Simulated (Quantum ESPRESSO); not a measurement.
# A series of single points on GaN

System: GaN (2 atoms in the cell).
Method: Kohn-Sham DFT of a periodic cell, rev-vdW-DF2, PseudoDojo 0.4.1 SR PBE standard, no spin polarisation (Quantum ESPRESSO 7.5).

The 7 runs differ only in the geometry, by an even scaling of the cell at fixed fractional positions. The structure derives from a Materials Project entry.

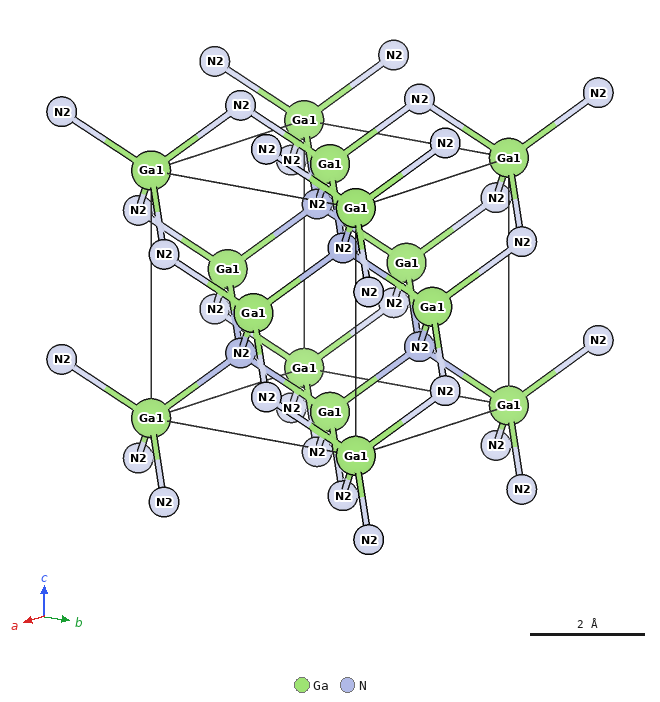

Figure 1. The structure of run 4 (ball-and-stick view of the cell 4 times as large as that of the calculation, set on its symmetry axes, seen at an oblique angle; neighbours outside the cell are drawn fainter; atoms are numbered from 1 in the order of the input).

## Input of run 4
```
&CONTROL
  calculation = 'scf'
  prefix = 'pwscf'
  outdir = './tmp'
  pseudo_dir = './pseudo'
  tprnfor = .true.
  tstress = .true.
  disk_io = 'nowf'
/
&SYSTEM
  ibrav = 0
  nat = 2
  ntyp = 2
  ecutwfc = 84
  nbnd = 15
  input_dft = 'vdw-df2-b86r'
  occupations = 'smearing'
  smearing = 'fd'
  degauss = 0.00367493
/
&ELECTRONS
  conv_thr = 4d-10
  electron_maxstep = 120
  mixing_beta = 0.5
/
ATOMIC_SPECIES
Ga    69.7230 Ga.upf
N     14.0070 N.upf
CELL_PARAMETERS angstrom
   0.0000000000    2.2535006075    2.2535006075
   2.2535006075    0.0000000000    2.2535006075
   2.2535006075    2.2535006075    0.0000000000
ATOMIC_POSITIONS crystal
Ga     0.0000000000    0.0000000000    0.0000000000
N      0.2500000000    0.2500000000    0.2500000000
K_POINTS automatic
10 10 10 0 0 0
```

Command:
```bash
OMP_NUM_THREADS=1 pw.x -in pw.in > pw.out
```

Lattice vectors (Å) and fractional positions of run 4:
```
   0.000000    2.253501    2.253501
   2.253501    0.000000    2.253501
   2.253501    2.253501    0.000000
Ga  0.000000  0.000000  0.000000
N   0.250000  0.250000  0.250000
```

Run 6 differs from it as follows:
```diff
-   0.0000000000    2.2535006075    2.2535006075
-   2.2535006075    0.0000000000    2.2535006075
-   2.2535006075    2.2535006075    0.0000000000
+   0.0000000000    2.2831553320    2.2831553320
+   2.2831553320    0.0000000000    2.2831553320
+   2.2831553320    2.2831553320    0.0000000000
```

## Results, with one run withheld

| run | volume per atom (Å³) | free energy per atom, from the lowest run given (meV) | pressure (GPa) | gap on the mesh (eV) |
| --- | --- | --- | --- | --- |
| 1 | 10.757 | 36.46 | 15.36 | 2.09 |
| 2 | 10.986 | 18.06 | 10.46 | 1.95 |
| 3 | 11.215 | 6.29 | 6.07 | 1.81 |
| 4 | 11.444 | 0.47 | 2.12 | 1.68 |
| 5 | 11.673 | 0.00 | −1.42 | 1.54 |
| 6 | 11.902 | ? | ? | ? |
| 7 | 12.131 | 12.95 | −7.46 | 1.29 |

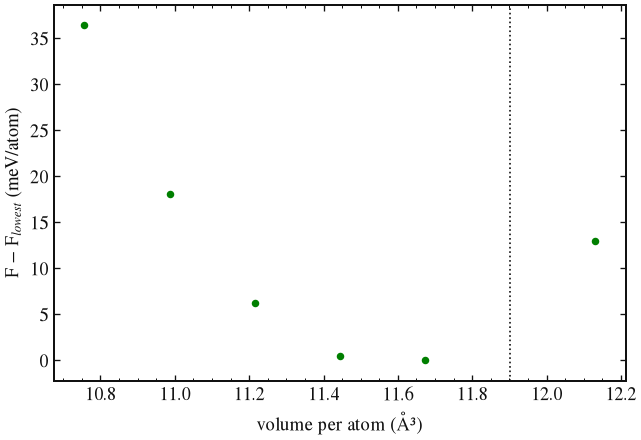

Figure 2. Free energy per atom of the runs given; the dotted line marks run 6.

What should run 6 give?

A cubic polynomial in V^(−2/3) (the Birch–Murnaghan form), fitted to the 6 runs given, misses them by under 0.01 meV per atom. With x = V^(−2/3) − 0.19797 Å⁻², it reads F = 2.1182 + 1962 x + 3.8063e+05 x² + 4.2184e+05 x³ (meV per atom). At run 6 it gives 4.32 meV per atom, and the run itself gives 4.33. The slope of the fit gives a pressure −dF/dV of −4.58 GPa there, and the run prints −4.60 GPa. The fit has its minimum at 11.579 Å³ per atom, where V d²F/dV² gives 177 GPa: the bulk modulus at this level, since symmetry fixes the shape and the positions. The gap on the mesh goes, without turning, from 2.09 eV in run 1 to 1.29 eV in run 7; run 6 has 1.42 eV. These are gaps of this functional on this mesh, which can miss the band edges; they aren't the measured gap.

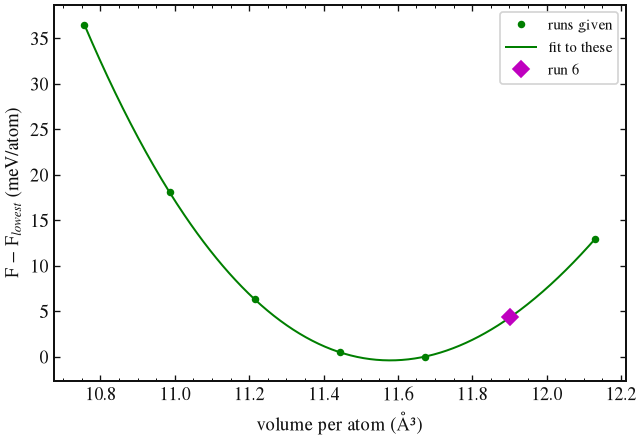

Figure 3. The fit and the withheld run.

## Some lines of the output (run 6)
```
[...]
     unit-cell volume          =     160.6323 (a.u.)^3
     number of k points=    47  Fermi-Dirac smearing, width (Ry)=  0.0037
     total energy              =    -173.47010162 Ry
     total energy              =    -173.61839017 Ry
     total energy              =    -173.63845269 Ry
     total energy              =    -173.63874422 Ry
     total energy              =    -173.63878450 Ry
     total energy              =    -173.63878582 Ry
     total energy              =    -173.63878603 Ry
     the Fermi energy is    10.6142 ev
!    total energy              =    -173.63878608 Ry
     The total energy is F=E-TS. E is the sum of the following terms:
     Computing stress (Cartesian axis) and pressure
          total   stress  (Ry/bohr**3)                   (kbar)     P=      -45.99
```

Notes: Further notes kept with the run: potentials made for another functional. Notes on the run: negative rho. Points of doubt noted for this run: potentials made for another functional.

Time and hardware: 7 timed runs behind this (rev-vdW-DF2 single point; inputs of 2 atoms) took 57 to 59 s of wall time each (median 58 s), on one thread of AMD EPYC 9R45 (Zen 5). The hosts were shared with other jobs, which can slow a run.
